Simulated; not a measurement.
## Run report: CuB16N16 (charge +1), single-point calculation

System: CuB16N16 (defect cell, 33 atoms in the cell, total charge +1).
Method: DFT, PBE, dispersion d3bj, plane waves, PAW, no spin polarisation.

The structure derives from a Materials Project entry. Figures and captions count atoms from 1; the log counts them from 0 in places.

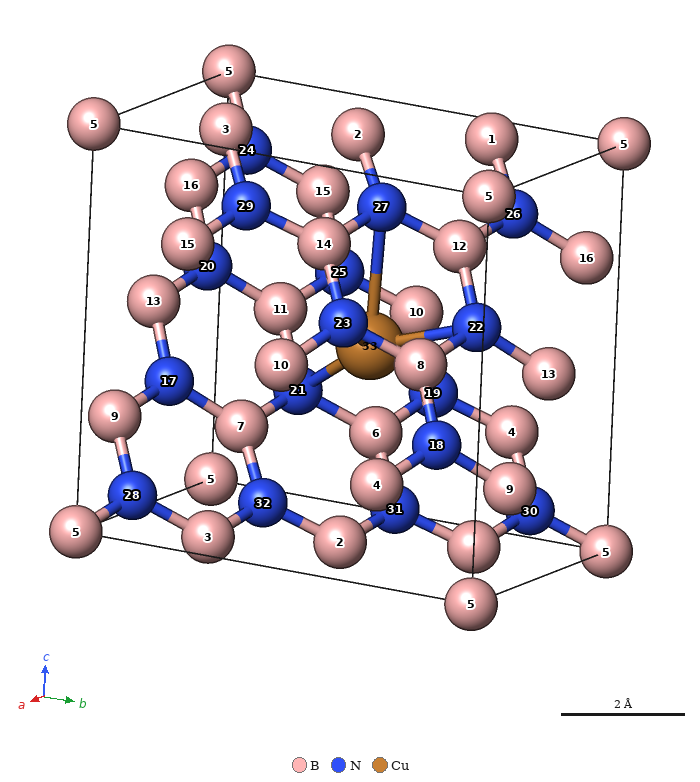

The input geometry (ball-and-stick view of the cell of the calculation, seen slightly off an axis; atoms are numbered from 1 in the order of the input). An atom can appear more than once, as a periodic image.

### The input
```yaml
crystal:
  lattice:
    - [-5.0122276282, 2.8938109704, 3.2948837601]
    - [0.0, -5.7876219408, 3.29488376]
    - [5.0122276282, 2.8938109704, 3.2948837601]
  atoms:
    - { symbol: B, position: [0.2485724117, 0.7490167006, 0.9988135519] }
    - { symbol: B, position: [0.4970852052, 0.4959895539, 0.9974610738] }
    - { symbol: B, position: [0.7501826493, 0.2482327915, 0.9990907769] }
    - { symbol: B, position: [0.9993134336, 0.7490537753, 0.2481404149] }
    - { symbol: B, position: [1.0003207499, 0.9993543186, 0.9998565327] }
    - { symbol: B, position: [0.2297126765, 0.4844237138, 0.2292570366] }
    - { symbol: B, position: [0.4897146047, 0.2331567586, 0.2341166037] }
    - { symbol: B, position: [0.7747518336, 0.7707830877, 0.5175408509] }
    - { symbol: B, position: [0.7535102253, 1.0018025212, 0.251659429] }
    - { symbol: B, position: [0.9979620698, 0.4960290142, 0.4966633956] }
    - { symbol: B, position: [0.2346125645, 0.2331959975, 0.4892857914] }
    - { symbol: B, position: [0.517951624, 0.7707161162, 0.7742318995] }
    - { symbol: B, position: [0.5015374237, 1.0027821728, 0.5010762544] }
    - { symbol: B, position: [0.7680626764, 0.513167113, 0.7676105439] }
    - { symbol: B, position: [0.999573233, 0.2482524883, 0.7497356686] }
    - { symbol: B, position: [0.2521108104, 1.0017848651, 0.7530260799] }
    - { symbol: "N", position: [0.5793941046, 0.0769720496, 0.3285969204] }
    - { symbol: "N", position: [0.8449512931, 0.8436376656, 0.3424153623] }
    - { symbol: "N", position: [0.0698506986, 0.5713894965, 0.3211999681] }
    - { symbol: "N", position: [0.3290742989, 0.0769906332, 0.5789401958] }
    - { symbol: "N", position: [0.3140746861, 0.3124663173, 0.3136141108] }
    - { symbol: "N", position: [0.6008389718, 0.8494075095, 0.6003754042] }
    - { symbol: "N", position: [0.8505209186, 0.597838709, 0.5989385043] }
    - { symbol: "N", position: [0.0823903524, 0.0814693336, 0.8320751996] }
    - { symbol: "N", position: [0.0743292785, 0.3239325804, 0.5749070155] }
    - { symbol: "N", position: [0.3428195491, 0.8435666817, 0.8444168508] }
    - { symbol: "N", position: [0.5993764661, 0.5978130197, 0.8500476903] }
    - { symbol: "N", position: [0.8325430215, 0.0814719033, 0.0819283243] }
    - { symbol: "N", position: [0.8389880087, 0.3370906879, 0.8385250163] }
    - { symbol: "N", position: [0.0814521319, 0.8307420796, 0.0809873409] }
    - { symbol: "N", position: [0.3216274567, 0.5713553785, 0.0693614866] }
    - { symbol: "N", position: [0.5753260556, 0.3238814946, 0.0738183769] }
    - { symbol: Cu, position: [0.4880770565, 0.5464635326, 0.4873535203] }
  symmetry: { detect: false }
total_charge: 1
basis:
  ecutwfc: 420
  xc_grid: 2
  ecutrho_ratio: 12
kpoints:
  mp_grid: { grid: [2, 2, 2], shift: [0.5, 0.5, 0.5] }
hamiltonian:
  xc: pbe
  dispersion: d3bj
scf:
  occupations: { method: gaussian, width: 0.02 }
output:
  forces: true
  eigenvalues: true
```

Hardware: 4 threads of Intel Xeon @ 2.90GHz (Ice Lake), 16 GiB of memory available, shared host.

Run as:
```bash
dft run input.yaml --threads 4 --pin off --max-ram 10240MiB --backend cpu --events-out ev --progress --plain --runs-dir out
```

### Log
```
Engine: dft, x86_64-unknown-linux-gnu
Pseudopotentials: kind: paw
Pseudopotential: B, paw, valence charge 3, recommended cutoff 420 eV (normal), B.paw
Pseudopotential: N, paw, valence charge 5, recommended cutoff 420 eV (normal), N.paw
Pseudopotential: Cu, paw, valence charge 19, recommended cutoff 420 eV (normal), Cu.paw
Functional definition: PBE
  parameter kappa = 0.804
  parameter beta = 0.06672455060314922
  exchange = pbe_x(kappa = kappa, mu = beta*pi^2/3)
  correlation = pbe_c(beta = beta)
Crystal: 33 atoms, lattice volume = 286.743 Å³
Basis set: ecut = 420 eV, 5603 PW (Γ), exchange–correlation on 160×160×160 points (8 copies of the dense FFT grid, shifted against one another)
Bands: 106, of which v1, the nominal top of the filled ones, is band 73 counted from 1 (72 counted from 0)
Symmetry: 1 space group operations
k-points: 4 of 8 (time reversal used)
Non-local potential: B, projectors of the file, l = 0: 2, l = 1: 2, l = 2: 1
Non-local potential: N, projectors of the file, l = 0: 2, l = 1: 2, l = 2: 1
Non-local potential: Cu, projectors of the file, l = 0: 3, l = 1: 2, l = 2: 3, l = 3: 1
PAW form: soft (Blöchl's): semilocal exchange-correlation on the pseudo side does not see the compensation charge
PAW one-centre angular grid: B, 110 points (default); XC on 64 Gauss nodes
PAW one-centre angular grid: N, 110 points (default); XC on 64 Gauss nodes
PAW one-centre angular grid: Cu, 590 points (default); XC on 64 Gauss nodes
Initial density: superposition of atomic densities (neutral atoms scaled as one to the charged cell's electrons: chi_scale 0, normalization atom), corrected by the library's trained network
Initial wavefunctions: pseudopotential atomic-orbital guess
Functional: x = pbe(κ = 0.804, μ = 0.2195149727645171), c = pbe(β = 0.06672455060314922)
SCF iter   1: F=—  HF=-15314.352464 eV  |F-HF|=—  |Δ(HF+E_count)|=         —  Δρ=3.55e-2  dr2=2.68e0  ethr=1.77e-3  ⟨swp⟩=6.2  Hψ=1929  notcnv=0  defer=64
preconditioner: auto → Resta (q_TF=auto, 2.438 Å⁻¹)  ε∞=3.8  [insulator: Δε(μ)=4.534 eV  Ē_g=15.461 eV  σ=0.020 eV  W_gap=1.00  n_scr=74 (ndim 8)  ℏωp=25.8 eV  f_vac=0.008  D(μ)=0.00/eV (n_scr^D=0)  ε∞_Penn≈3.8]
SCF iter   2: F=—  HF=-15314.127140 eV  |F-HF|=—  |Δ(HF+E_count)|=   2.25e-1  Δρ=3.06e-2  dr2=1.44e0  ethr=1.77e-3  ⟨swp⟩=3.0  Hψ=823  notcnv=0  defer=102
SCF iter   3: F=—  HF=-15313.758403 eV  |F-HF|=—  |Δ(HF+E_count)|=   3.69e-1  Δρ=7.21e-3  dr2=1.68e-1  ethr=9.86e-4  ⟨swp⟩=2.0  Hψ=810  notcnv=0  defer=101
SCF iter   4: F=—  HF=-15313.727796 eV  |F-HF|=—  |Δ(HF+E_count)|=   3.06e-2  Δρ=3.94e-3  dr2=2.42e-2  ethr=1.15e-4  ⟨swp⟩=2.0  Hψ=561  notcnv=0  defer=102
SCF iter   5: F=—  HF=-15313.730998 eV  |F-HF|=—  |Δ(HF+E_count)|=   3.20e-3  Δρ=7.53e-4  dr2=2.34e-3  ethr=1.66e-5  ⟨swp⟩=2.2  Hψ=647  notcnv=0  defer=18
automatic band count: iteration 5 solves 85 bands in place of 106: the levels show a gap, and the empty bands left out lie too high to hold charge; the band table lists the bands solved (type scf.n_extra_bands for more)
SCF iter   6: F=—  HF=-15313.731827 eV  |F-HF|=—  |Δ(HF+E_count)|=   8.29e-4  Δρ=1.48e-3  dr2=5.94e-3  ethr=1.60e-6  ⟨swp⟩=2.0  Hψ=397  notcnv=0  defer=18
SCF iter   7: F=—  HF=-15313.730968 eV  |F-HF|=—  |Δ(HF+E_count)|=   8.59e-4  Δρ=7.57e-4  dr2=1.48e-3  ethr=1.60e-6  ⟨swp⟩=2.0  Hψ=362  notcnv=0  defer=18
SCF iter   8: F=—  HF=-15313.730703 eV  |F-HF|=—  |Δ(HF+E_count)|=   2.65e-4  Δρ=1.67e-4  dr2=6.81e-5  ethr=1.01e-6  ⟨swp⟩=2.0  Hψ=379  notcnv=0  defer=18
SCF iter   9: F=—  HF=-15313.730566 eV  |F-HF|=—  |Δ(HF+E_count)|=   1.37e-4  Δρ=1.08e-5  dr2=3.42e-7  ethr=4.67e-8  ⟨swp⟩=2.0  Hψ=502  notcnv=0  defer=18
SCF iter  10: F=-15313.730566 eV  HF=-15313.730566 eV  |F-HF|=6.05e-9  |Δ(HF+E_count)|=   4.08e-9  Δρ=3.39e-6  dr2=3.08e-8  ethr=6.85e-11  ⟨swp⟩=10.8  Hψ=1487  notcnv=0
SCF 1 converged in 10 iterations: F = -15313.730566 eV  dr2 = 3.08e-8
  greatest PAW one-centre occupation: 1.000 electrons in one spin orbital (limit 2), on the Cu atom at site 32 (counted from 0), in its partial waves of l = 0
```

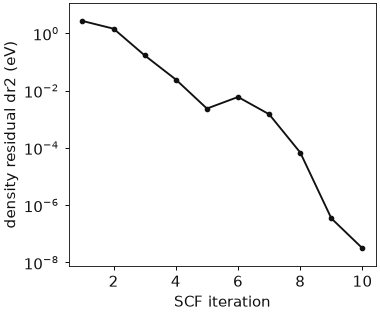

Convergence of the self-consistent field: density residual dr2 against the SCF iteration. The residual comes down, with one marked jump up, by a factor of about 2.5, at step 6.

```
SCF converged after 10 iterations
Free energy (F): -15313.730566 eV
Harris-Foulkes:  -15313.730566 eV  (|F-HF|=6.05e-9)
Internal energy: -15313.730566 eV  (E = F + TS)
E sigma→0 (E₀):  -15313.730566 eV
Fermi energy:    8.039688 eV
--- Per-component energies (eV) ---
  E_band       = -735.661915
  E_kinetic    = 3221.544348
  E_local      = -11759.061356  (includes V_loc(G=0)·N_el)
  E_nonlocal   = 1323.951223
  E_hartree    = 4622.321942
  E_xc         = -1555.420875
  E_vxc        = -1933.906691  (∫ρ·V_xc dr)
  E_paw        = -4979.863305  (= ΣΔE_a)
  E_vpaw       = -832.833529  (= ΣTr[D̂ρ^β])
  E_aug_tail   = 0.000009  (compensation charges beyond the density's cutoff)
  E_ewald      = -6182.029279
  E_disp       = -5.173273  (pairwise vdW)
  E_smearing   = -0.000000  (= −TS)
  E_closure    = -0.000000  (closes the sum)
  E_deformation_potential = 14.630024  (in the stress; not in F)
  Σ components = -15313.730566   (vs F -15313.730566, Δ=0.00e0)
--- Forces (eV/Å), atoms counted from 1 ---
  atom   1  B      0.00127666    -0.00882315    -0.00009617
  atom   2  B     -0.00311971     0.00157276    -0.00202443
  atom   3  B     -0.00234241     0.00527732     0.00049352
  atom   4  B     -0.00076264    -0.00821307    -0.00010908
  atom   5  B     -0.00016748    -0.00123621    -0.00041119
  atom   6  B      0.00040489     0.00170803     0.00038908
  atom   7  B     -0.00071886     0.00065281     0.00050409
  atom   8  B      0.00276008    -0.00834769    -0.00356805
  atom   9  B     -0.00320227     0.00079690     0.00149940
  atom  10  B      0.00224490     0.00103084    -0.00213975
  atom  11  B      0.00033205    -0.00003680     0.00018907
  atom  12  B     -0.00310787    -0.00809176    -0.00320563
  atom  13  B     -0.00083408     0.00629518    -0.00274476
  atom  14  B      0.00005277     0.00243018    -0.00178090
  atom  15  B      0.00244122     0.00542160     0.00059054
  atom  16  B      0.00407209     0.00072156     0.00153062
  atom  17  N      0.00298329     0.00040658     0.00025952
  atom  18  N      0.00105146     0.00441474     0.00278616
  atom  19  N      0.00163118     0.00152686    -0.00032307
  atom  20  N     -0.00240352     0.00054208     0.00015185
  atom  21  N     -0.00023761    -0.00193193    -0.00238411
  atom  22  N      0.00004340     0.00475008     0.00159150
  atom  23  N     -0.00059142     0.00171544     0.00245653
  atom  24  N     -0.00275958    -0.00197563    -0.00250398
  atom  25  N     -0.00207642    -0.00421846     0.00076321
  atom  26  N     -0.00080229     0.00426702     0.00304309
  atom  27  N      0.00066506     0.00141529     0.00256096
  atom  28  N      0.00231288    -0.00209294    -0.00251705
  atom  29  N     -0.00004014    -0.00282138     0.00330717
  atom  30  N     -0.00033924     0.00749563     0.00094107
  atom  31  N     -0.00185798     0.00131665    -0.00030554
  atom  32  N      0.00230070    -0.00474577     0.00092891
  atom  33  Cu     0.00079092    -0.00123200     0.00015445
  max |Σ_I F_I| component: 2.71e-5 eV/Å
--- Band table (eV) ---
  k-point 0: bands = ["-105.1446", "-62.6505", "-62.5326", "-62.4961", "-12.1159", "-11.3661", "-10.9696", "-10.9366", "-10.8154", "-10.6829", "-10.6803", "-9.3741", "-9.2603", "-9.1521", "-9.0153", "-8.9856", "-8.9669", "-8.9201", "-8.8192", "-8.8142", "-3.3103", "-3.3055", "-3.2618", "-2.0942", "-2.0607", "-2.0178", "-1.9324", "-1.9308", "-1.9187", "-0.3801", "-0.3599", "-0.2861", "-0.2487", "-0.1994", "-0.1556", "0.0052", "0.3441", "0.4557", "0.4678", "0.4976", "0.5405", "0.5737", "0.6946", "1.1106", "1.1236", "1.4969", "1.5061", "1.5324", "2.4136", "2.4820", "2.5317", "2.6487", "2.6573", "2.7104", "2.7803", "2.7879", "2.8548", "3.4503", "3.7948", "3.8912", "4.1423", "4.2056", "4.3154", "4.3984", "4.5975", "4.5987", "4.6440", "4.6845", "5.0289", "5.1284", "5.1872", "5.4009", "5.7257", "10.3028", "10.3131", "10.4701", "10.8917", "11.0165", "11.0667", "11.3422", "11.3601", "11.4557", "11.5207", "12.5830", "12.5968"]
  k-point 1: bands = ["-105.1446", "-62.6505", "-62.5326", "-62.4961", "-11.9850", "-11.6698", "-11.2493", "-11.1011", "-10.3542", "-10.1775", "-10.0906", "-9.9434", "-9.7014", "-9.6304", "-9.1613", "-9.1180", "-8.9232", "-8.8484", "-8.4946", "-8.4283", "-2.9720", "-2.8820", "-2.7087", "-2.6464", "-2.6420", "-2.4873", "-2.1508", "-1.9239", "-1.0563", "-1.0066", "-0.9457", "-0.8002", "-0.7561", "-0.7450", "-0.4034", "0.6371", "0.6638", "0.7694", "0.8609", "0.9022", "1.2336", "1.3068", "1.3995", "1.4457", "1.4895", "1.5358", "1.5897", "1.6758", "1.7607", "1.9098", "2.0756", "2.2279", "2.6445", "2.6980", "2.9064", "3.0668", "3.1925", "3.3214", "3.4675", "3.6400", "3.6670", "3.8198", "3.9600", "4.0121", "4.4167", "4.5934", "4.7577", "4.8772", "5.1155", "5.2637", "5.4711", "5.6303", "5.9684", "10.1335", "10.2350", "10.3810", "10.6559", "10.8048", "11.0896", "11.2286", "11.2886", "12.2618", "12.6176", "12.7958", "12.9753"]
  k-point 2: bands = ["-105.1446", "-62.6506", "-62.5326", "-62.4961", "-11.9758", "-11.6994", "-11.2197", "-11.0887", "-10.4240", "-10.1429", "-10.0760", "-9.9362", "-9.6924", "-9.6604", "-9.1223", "-9.0965", "-8.9717", "-8.8586", "-8.4865", "-8.4256", "-2.9198", "-2.8702", "-2.7612", "-2.6931", "-2.6201", "-2.4854", "-2.1480", "-1.9331", "-1.0364", "-0.9930", "-0.9374", "-0.8092", "-0.7674", "-0.7498", "-0.4070", "0.6647", "0.6871", "0.7286", "0.8209", "0.9244", "1.2850", "1.3444", "1.4215", "1.4438", "1.4958", "1.5065", "1.5697", "1.6445", "1.7970", "1.9069", "2.0465", "2.2596", "2.5661", "2.7119", "2.8071", "2.9997", "3.2019", "3.3449", "3.5369", "3.6451", "3.7025", "3.8325", "3.9448", "4.0024", "4.4395", "4.6884", "4.8146", "4.8630", "5.0960", "5.2691", "5.4554", "5.6208", "5.8760", "10.1110", "10.2239", "10.4247", "10.6413", "10.6887", "11.1866", "11.2523", "11.3947", "12.1808", "12.6243", "12.7207", "12.9897"]
  k-point 3: bands = ["-105.1446", "-62.6505", "-62.5326", "-62.4961", "-11.9850", "-11.6699", "-11.2493", "-11.1011", "-10.3544", "-10.1775", "-10.0905", "-9.9434", "-9.7013", "-9.6305", "-9.1611", "-9.1180", "-8.9234", "-8.8483", "-8.4946", "-8.4284", "-2.9717", "-2.8822", "-2.7090", "-2.6463", "-2.6421", "-2.4874", "-2.1508", "-1.9239", "-1.0562", "-1.0064", "-0.9459", "-0.8002", "-0.7562", "-0.7450", "-0.4035", "0.6371", "0.6639", "0.7694", "0.8608", "0.9023", "1.2337", "1.3070", "1.3994", "1.4458", "1.4894", "1.5357", "1.5895", "1.6760", "1.7608", "1.9098", "2.0754", "2.2280", "2.6444", "2.6978", "2.9063", "3.0665", "3.1924", "3.3212", "3.4681", "3.6402", "3.6671", "3.8197", "3.9601", "4.0121", "4.4161", "4.5937", "4.7576", "4.8778", "5.1161", "5.2629", "5.4712", "5.6300", "5.9684", "10.1335", "10.2349", "10.3810", "10.6555", "10.8047", "11.0897", "11.2288", "11.2891", "12.2617", "12.6174", "12.7958", "12.9753"]
```

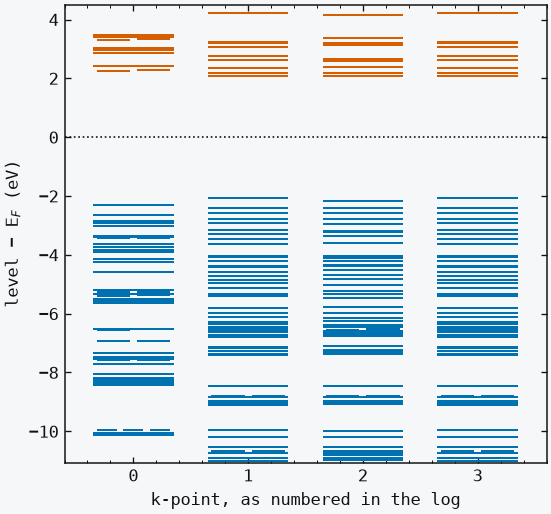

Kohn–Sham levels near the Fermi level (dotted) at the few k-points that the log prints; levels within 0.02 eV of each other stand side by side. Among these points the highest filled and lowest empty levels are 4.14 eV apart, which is the gap on the mesh.

### Summary

- outcome: converged
- electrons treated: 146
- free energy: −15313.7306 eV
- Fermi energy: 8.040 eV
- gap on the k-point mesh: 4.14 eV
- largest force (length of the vector): 0.009 eV/Å
- wall time: 4.5 s (CPU time 15 s)
- peak memory: 1.3 GiB

Settings chosen away from the usual ones: basis.ecutrho_ratio set to 12; crystal.symmetry set to {"detect": false}. The cell is charged and computed with a neutralising background, so its energy and pressure depend on the cell and aren't those of a real crystal.
